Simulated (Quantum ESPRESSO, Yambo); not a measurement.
Two runs on SiC (F-43m).

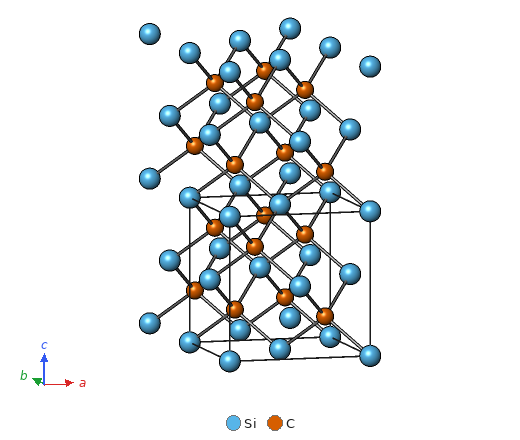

The structure (silicon blue, carbon orange). Bonds to atoms that aren't drawn are left out. 1×2×2 conventional cells are drawn. Some periodic images of atoms are drawn too.

```xyz
2
Lattice="0.0000 2.1790 2.1790 2.1790 0.0000 2.1790 2.1790 2.1790 0.0000" Properties=species:S:1:pos:R:3 pbc="T T T"
Si    0.0000    0.0000    0.0000
C     1.0895    1.0895    1.0895
```

The cell and positions come from the Crystallography Open Database and are kept as given unless a step says otherwise.

The first (Yambo, G0W0 on PBE, norm-conserving files, 8×8×8 mesh, 103 bands, screening to 231.3 eV, Godby-Needs plasmon pole) moved the gap on the mesh from 1.36 eV to 2.11 eV.

Q: What gap does the second give (Yambo, G0W0 on PBE, norm-conserving files, 8×8×8 mesh, 248 bands, screening to 353.7 eV, Godby-Needs plasmon pole)?

2.18 eV, that is +0.07 eV from the first. More bands and a higher cutoff deepen the correlation part, unequally for the two edges.

In the G0W0 run levels were corrected at 2 k points alone, so a gap called «on the mesh» is the least over those, and an edge elsewhere would be missed.

Measured cost of this study's runs, whether or not they are used above (PBE, SiC, 2 atoms, k-mesh 8×8×8, cutoff 74 Ry), all on 8 MPI ranks of Arm Neoverse V1, shared host:

| program | run | bands | wall time |
| --- | --- | --- | --- |
| Quantum ESPRESSO's pw.x | SCF | – | 1.6 s |
| Quantum ESPRESSO's pw.x | states at fixed density | 248 | 26 s |

Each time is that of one step. Some steps read the files of earlier runs, which need not all be listed here.

[Paths, hosts, dates, memory and timing lines, banners, echoed tables and standing remarks are left out of the program output.]

[Logs are printed without paths, hosts, clocks, repeated set-up lines and the standing remarks that a program may print on its own settings, such as how far it seeks lower states.]

[Runs of the session that timed out or met a known fault of the program may be left out.]

[Hosts, paths, dates, database ids (printed as entryN), source tags and the programs' standing remarks are cut or masked in the printed files.]

[This study's Quantum ESPRESSO runs used version 7.5.]
